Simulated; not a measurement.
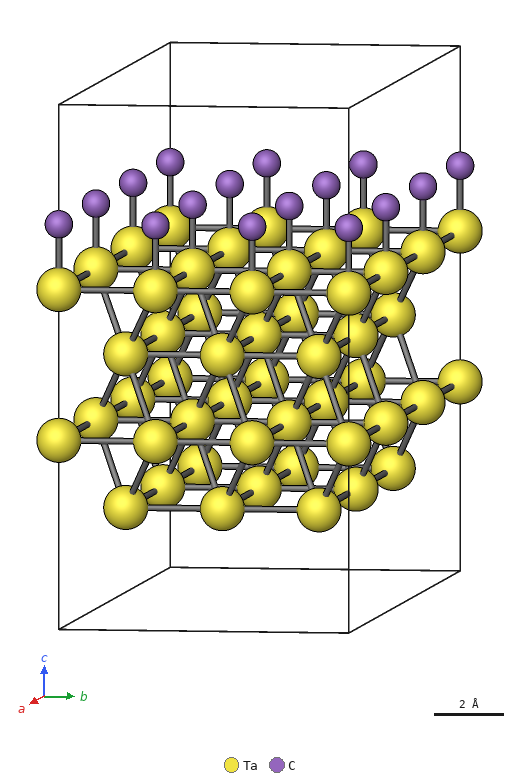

**Figure 1.** The structure as given in the input (ball-and-stick view of the 3 × 3 repeat of the cell, with the vacuum cut short, seen slightly off an axis).

**Ta4C: single-point calculation**

The run: single-point calculation of Ta4C (slab, 5 atoms in the cell). Method and program: DFT, PBEsol, plane waves, PAW, no spin polarisation.

The structure derives from an entry of the Crystallography Open Database.

Input
```yaml
crystal:
  lattice:
    - [2.8410132457, 0.0, 0.0]
    - [-0.9470044152, 2.6785329753, 0.0]
    - [0.0, 0.0, 25.9590328043]
  atoms:
    - { symbol: Ta, position: [0.5, 0.5, 0.3274390099] }
    - { symbol: Ta, position: [0.0, 0.0, 0.416798179] }
    - { symbol: Ta, position: [0.5, 0.5, 0.5059031165] }
    - { symbol: Ta, position: [0.0, 0.0, 0.5921258342] }
    - { symbol: C, position: [0.0, 0.0, 0.6679611798] }
kpoints:
  mp_grid: { grid: [11, 11, 1] }
hamiltonian:
  xc: pbesol
scf:
  occupations: { method: gaussian, width: 0.1 }
  convergence: { dr2_threshold: 1.0e-08 }
output:
  forces: true
  eigenvalues: true
efield:
  axis: 3
  dipole_correction: true
  ramp_width: 0.04
accuracy: low
```

Run on 1 thread of Intel Xeon (Granite Rapids), 32 GiB of memory available, shared host.

Launched with:
```bash
dft run input.yaml --threads 1 --pin off --max-ram 2560MiB --backend cpu --events-out ev --progress --plain --runs-dir out
```

The program's output
```
Engine: dft, x86_64-unknown-linux-gnu
Pseudopotentials: kind: paw
Pseudopotential: Ta, paw, valence charge 13, recommended cutoff 420 eV (normal), Ta.paw
Pseudopotential: C, paw, valence charge 4, recommended cutoff 420 eV (normal), C.paw
Functional definition: PBEsol
  exchange = pbesol_x
  correlation = pbesol_c
Crystal: 5 atoms, lattice volume = 197.542 Å³
Basis set: ecut = 420 eV, 3881 PW (Γ), exchange–correlation on 40×40×360 points (8 copies of the dense FFT grid, shifted against one another)
Bands: 34, of which v1, the nominal top of the filled ones, is band 28 counted from 1 (27 counted from 0)
Symmetry: 4 space group operations
Space group: Cmm2 (ITA 35), of the structure as read, at distance tolerance 5.8e-5 Å
k-points: 36 of 121
Non-local potential: Ta, projectors of the file, l = 0: 3, l = 1: 2, l = 2: 2, l = 3: 1
Non-local potential: C, projectors of the file, l = 0: 2, l = 1: 2, l = 2: 1
PAW form: soft (Blöchl's): semilocal exchange-correlation on the pseudo side does not see the compensation charge
PAW frozen core: Ta, regenerated for the run's functional, and the local potential with it (the file was generated under x = pbe(κ = 0.804, μ = 0.2195149727645171), c = pbe(β = 0.06672455060314922))
PAW frozen core: C, regenerated for the run's functional, and the local potential with it (the file was generated under x = pbe(κ = 0.804, μ = 0.2195149727645171), c = pbe(β = 0.06672455060314922))
PAW one-centre angular grid: Ta, 590 points (default); XC on 64 Gauss nodes
PAW one-centre angular grid: C, 110 points (default); XC on 64 Gauss nodes
Initial density: superposition of atomic densities (neutral atoms: chi_scale 0, normalization atom), corrected by the library's trained network
Initial wavefunctions: pseudopotential atomic-orbital guess
Functional: x = pbesol(κ = 0.804, μ = 0.12345679012345678), c = pbesol(β = 0.046)
SCF iter   1: F=—  HF=-39467.191208 eV  |F-HF|=—  |Δ(HF+E_count)|=         —  Δρ=3.89e-2  dr2=4.87e1  ethr=1.77e-3  p=-0.163 e·Å  D=-1.49e-1 V/Å  ΔV_dip=3.86 eV  dr2_dipole=1.85e1  V_vac-E_F(+/−)=8.86/5.00 eV  ⟨swp⟩=8.8  Hψ=6448  notcnv=0
efield: sawtooth ramp at fractional position 0.9777 (placed from the atoms, in the widest stretch of the axis that holds none; the zero of the levels goes with the place), width 0.0400; the density the first Hamiltonian is built on has a dipole p = -0.163 e·Å; the dipole correction subtracts the counter field D = -1.49e-1 V/Å, which shifts the + side's vacuum level by +3.86 eV against the − side's; the planar-averaged density in the ramp window peaks in size at 1.7e-5 e/Å³
preconditioner: auto → LDOS  [metal: Δε(μ)=0.018 eV  Ē_g=4.397 eV  σ=0.100 eV  W_gap=0.10  n_scr=18 (ndim 8)  ℏωp=12.9 eV  f_vac=0.521  D(μ)=3.28/eV (n_scr^D=14)  β→1.0]
SCF iter   2: F=—  HF=-39468.700705 eV  |F-HF|=—  |Δ(HF+E_count)|=    1.51e0  Δρ=6.02e-2  dr2=8.52e1  ethr=1.77e-3  p=0.070 e·Å  D=6.41e-2 V/Å  ΔV_dip=-1.66 eV  dr2_dipole=2.88e1  V_vac-E_F(+/−)=3.29/4.96 eV  ⟨swp⟩=4.6  Hψ=3031  notcnv=0  defer=41
SCF iter   3: F=—  HF=-39466.674062 eV  |F-HF|=—  |Δ(HF+E_count)|=    2.03e0  Δρ=3.09e-2  dr2=1.75e1  ethr=1.77e-3  p=-0.014 e·Å  D=-1.24e-2 V/Å  ΔV_dip=0.32 eV  dr2_dipole=6.39e0  V_vac-E_F(+/−)=5.29/4.97 eV  ⟨swp⟩=4.0  Hψ=2157  notcnv=0  defer=23
SCF iter   4: F=—  HF=-39466.188306 eV  |F-HF|=—  |Δ(HF+E_count)|=   4.86e-1  Δρ=1.25e-2  dr2=1.89e0  ethr=1.77e-3  p=-0.073 e·Å  D=-6.68e-2 V/Å  ΔV_dip=1.73 eV  dr2_dipole=3.15e-1  V_vac-E_F(+/−)=6.68/4.94 eV  ⟨swp⟩=2.8  Hψ=1961  notcnv=0  defer=22
SCF iter   5: F=—  HF=-39466.270704 eV  |F-HF|=—  |Δ(HF+E_count)|=   8.24e-2  Δρ=2.23e-2  dr2=7.11e0  ethr=1.77e-3  p=-0.118 e·Å  D=-1.08e-1 V/Å  ΔV_dip=2.80 eV  dr2_dipole=3.48e0  V_vac-E_F(+/−)=7.62/4.82 eV  ⟨swp⟩=3.1  Hψ=1714  notcnv=0  defer=20  recentre
SCF iter   6: F=—  HF=-39466.169951 eV  |F-HF|=—  |Δ(HF+E_count)|=   1.01e-1  Δρ=1.37e-2  dr2=6.66e-1  ethr=1.77e-3  p=-0.099 e·Å  D=-9.07e-2 V/Å  ΔV_dip=2.35 eV  dr2_dipole=3.37e-1  V_vac-E_F(+/−)=7.17/4.82 eV  ⟨swp⟩=1.3  Hψ=1406  notcnv=0  defer=21
SCF iter   7: F=—  HF=-39466.125676 eV  |F-HF|=—  |Δ(HF+E_count)|=   4.43e-2  Δρ=5.35e-3  dr2=1.23e-1  ethr=1.19e-3  p=-0.089 e·Å  D=-8.14e-2 V/Å  ΔV_dip=2.11 eV  dr2_dipole=6.39e-2  V_vac-E_F(+/−)=6.99/4.87 eV  ⟨swp⟩=1.8  Hψ=1440  notcnv=0  defer=23
SCF iter   8: F=—  HF=-39466.122804 eV  |F-HF|=—  |Δ(HF+E_count)|=   2.87e-3  Δρ=3.39e-3  dr2=1.32e-1  ethr=2.19e-4  p=-0.088 e·Å  D=-8.02e-2 V/Å  ΔV_dip=2.08 eV  dr2_dipole=6.76e-2  V_vac-E_F(+/−)=6.97/4.89 eV  ⟨swp⟩=1.4  Hψ=1264  notcnv=0  defer=23
SCF iter   9: F=—  HF=-39466.119852 eV  |F-HF|=—  |Δ(HF+E_count)|=   2.95e-3  Δρ=6.17e-4  dr2=8.54e-3  ethr=2.19e-4  p=-0.083 e·Å  D=-7.58e-2 V/Å  ΔV_dip=1.97 eV  dr2_dipole=4.28e-3  V_vac-E_F(+/−)=6.88/4.91 eV  ⟨swp⟩=1.2  Hψ=1206  notcnv=0  defer=23
SCF iter  10: F=—  HF=-39466.119649 eV  |F-HF|=—  |Δ(HF+E_count)|=   2.02e-4  Δρ=4.60e-4  dr2=2.94e-3  ethr=1.53e-5  p=-0.083 e·Å  D=-7.57e-2 V/Å  ΔV_dip=1.96 eV  dr2_dipole=1.52e-3  V_vac-E_F(+/−)=6.87/4.91 eV  ⟨swp⟩=1.9  Hψ=1461  notcnv=0  defer=23
SCF iter  11: F=—  HF=-39466.119585 eV  |F-HF|=—  |Δ(HF+E_count)|=   6.39e-5  Δρ=4.12e-5  dr2=2.32e-5  ethr=5.26e-6  p=-0.082 e·Å  D=-7.49e-2 V/Å  ΔV_dip=1.95 eV  dr2_dipole=1.12e-5  V_vac-E_F(+/−)=6.86/4.91 eV  ⟨swp⟩=1.6  Hψ=1304  notcnv=0  defer=23
SCF iter  12: F=—  HF=-39466.119588 eV  |F-HF|=—  |Δ(HF+E_count)|=   2.88e-6  Δρ=1.07e-5  dr2=4.85e-7  ethr=4.15e-8  p=-0.082 e·Å  D=-7.49e-2 V/Å  ΔV_dip=1.95 eV  dr2_dipole=9.69e-8  V_vac-E_F(+/−)=6.86/4.91 eV  ⟨swp⟩=2.5  Hψ=1756  notcnv=0  defer=23
SCF iter  13: F=—  HF=-39466.119634 eV  |F-HF|=—  |Δ(HF+E_count)|=   4.52e-5  Δρ=3.45e-6  dr2=1.20e-7  ethr=8.67e-10  p=-0.082 e·Å  D=-7.49e-2 V/Å  ΔV_dip=1.95 eV  dr2_dipole=6.55e-8  V_vac-E_F(+/−)=6.86/4.91 eV  ⟨swp⟩=2.7  Hψ=2030  notcnv=0  defer=23
SCF iter  14: F=-39466.119634 eV  HF=-39466.119634 eV  |F-HF|=7.86e-9  |Δ(HF+E_count)|=   3.38e-8  Δρ=7.08e-7  dr2=2.87e-9  ethr=1.79e-11  p=-0.082 e·Å  D=-7.49e-2 V/Å  ΔV_dip=1.94 eV  dr2_dipole=3.40e-10  V_vac-E_F(+/−)=6.86/4.91 eV  ⟨swp⟩=12.4  Hψ=6573  notcnv=0
SCF 1 converged in 14 iterations: F = -39466.119634 eV  dr2 = 2.87e-9
  greatest PAW one-centre occupation: 1.000 electrons in one spin orbital (limit 2), on the Ta atom at site 3 (counted from 0), in its partial waves of l = 0
```

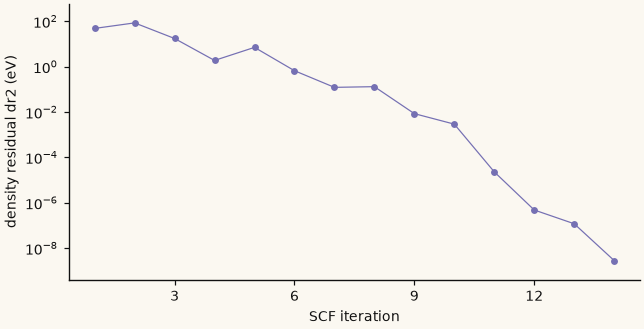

**Figure 2.** Convergence of the self-consistent field: density residual dr2 against the SCF iteration. The residual comes down, with one marked jump up, by a factor of about 4, at step 5.

```
SCF converged after 14 iterations
Free energy (F): -39466.119634 eV
Harris-Foulkes:  -39466.119634 eV  (|F-HF|=7.86e-9)
Internal energy: -39466.101701 eV  (E = F + TS)
E sigma→0 (E₀):  -39466.110667 eV
Entropy (-TS):   -0.017933 eV (-3.587 meV/atom)
Fermi energy:    3.611030 eV
Dipole field:    D = -0.074947 V/Å  (p = -0.081819 e·Å, saw-weighted, corrected)
Work function:   Φ+ = 6.8577 eV   Φ− = 4.9121 eV
Levels:          The Fermi level and band energies are counted from a zero that moves with the ramp; work functions are not
--- Per-component energies (eV) ---
  E_band       = -1203.649711
  E_kinetic    = 1539.113622
  E_local      = -63933.341903  (includes V_loc(G=0)·N_el)
  E_nonlocal   = 101.307503
  E_hartree    = 31212.163465
  E_xc         = -909.767277
  E_vxc        = -866.767960  (∫ρ·V_xc dr)
  E_paw        = -33184.382091  (= ΣΔE_a)
  E_vpaw       = -465.858458  (= ΣTr[D̂ρ^β])
  E_aug_tail   = 0.000591  (compensation charges beyond the density's cutoff)
  E_efield     = 0.003066  (sawtooth field / dipole correction)
  E_vefield    = -2.425619  (∫n·V_field dr)
  E_ewald      = 25707.925637
  E_core_change = 0.875686  (= ΣΔE_core)
  E_smearing   = -0.017933  (= −TS)
  E_closure    = 0.000000  (closes the sum)
  Σ components = -39466.119634   (vs F -39466.119634, Δ=0.00e0)
--- Forces (eV/Å), atoms counted from 1 ---
  atom   1  Ta     0.00000000     0.00000000     0.51889872
  atom   2  Ta     0.00000000    -0.00000000    -0.53585422
  atom   3  Ta     0.00000000     0.00000000     0.00595771
  atom   4  Ta     0.00000000     0.00000000     0.00749862
  atom   5  C      0.00000000     0.00000000     0.00353024
  max |Σ_I F_I| component: 3.11e-5 eV/Å
--- Band table (eV; the first three rows and the last of 36) ---
  k-point 0: bands = ["-63.8144", "-63.4753", "-63.3645", "-63.2321", "-30.6719", "-30.4377", "-29.9569", "-29.9161", "-29.7820", "-29.7208", "-29.5192", "-29.5057", "-29.4129", "-29.3810", "-29.3607", "-29.2568", "-6.5250", "-3.8798", "-2.5626", "-1.2657", "-0.9545", "2.0195", "2.0291", "2.5214", "3.2191", "3.3413", "4.0113", "4.0213", "4.1697", "4.3105", "5.1664", "5.2864", "5.7042", "6.6943"]
  k-point 1: bands = ["-63.8093", "-63.4690", "-63.3602", "-63.2276", "-30.6494", "-30.4315", "-30.0197", "-29.9461", "-29.7676", "-29.7572", "-29.5939", "-29.4872", "-29.4547", "-29.4164", "-29.3905", "-29.2915", "-6.4113", "-3.6168", "-2.3139", "-0.9958", "-0.6778", "2.0353", "2.0851", "2.5522", "3.1443", "3.3521", "3.7826", "3.8334", "4.0183", "4.3641", "4.6500", "5.4986", "5.6463", "6.6401"]
  k-point 2: bands = ["-63.7955", "-63.4519", "-63.3488", "-63.2158", "-30.5914", "-30.4217", "-30.1815", "-30.0678", "-29.8312", "-29.7694", "-29.7192", "-29.6292", "-29.5128", "-29.4803", "-29.4191", "-29.3268", "-6.0941", "-2.8936", "-1.6759", "-0.3356", "0.0336", "1.9859", "2.1655", "2.6379", "2.8986", "3.0464", "3.3308", "3.4010", "3.5046", "4.0676", "4.9126", "5.3911", "5.9532", "6.5971"]
  k-point 35: bands = ["-63.7065", "-63.3591", "-63.2606", "-63.1264", "-30.7799", "-30.5678", "-30.3922", "-30.3720", "-30.3622", "-30.2316", "-30.2278", "-30.1599", "-29.9300", "-29.7909", "-29.7661", "-29.4886", "-3.9992", "-0.5083", "-0.2139", "-0.1388", "0.3425", "0.5435", "0.6206", "1.7454", "2.1249", "3.1632", "3.3596", "3.6092", "4.6129", "5.3542", "5.9418", "6.5318", "6.8616", "7.8280"]
```

Results in brief

```csv
quantity,value
outcome,converged
electrons treated,56
free energy,−39466.1196 eV
Fermi energy,3.611 eV
gap on the k-point mesh,none (metallic)
largest force (length of the vector),0.536 eV/Å
wall time,13 s
peak memory,0.53 GiB
```

Notes

Settings chosen away from the usual ones: scf.convergence.dr2_threshold set to 1e-08; accuracy set to low; basis.ecutwfc removed. These settings are looser than, or depart from, a standard set-up, so the numbers are not reference values for this system. The input asks for low accuracy. Spin–orbit coupling is left out, which matters for Ta.
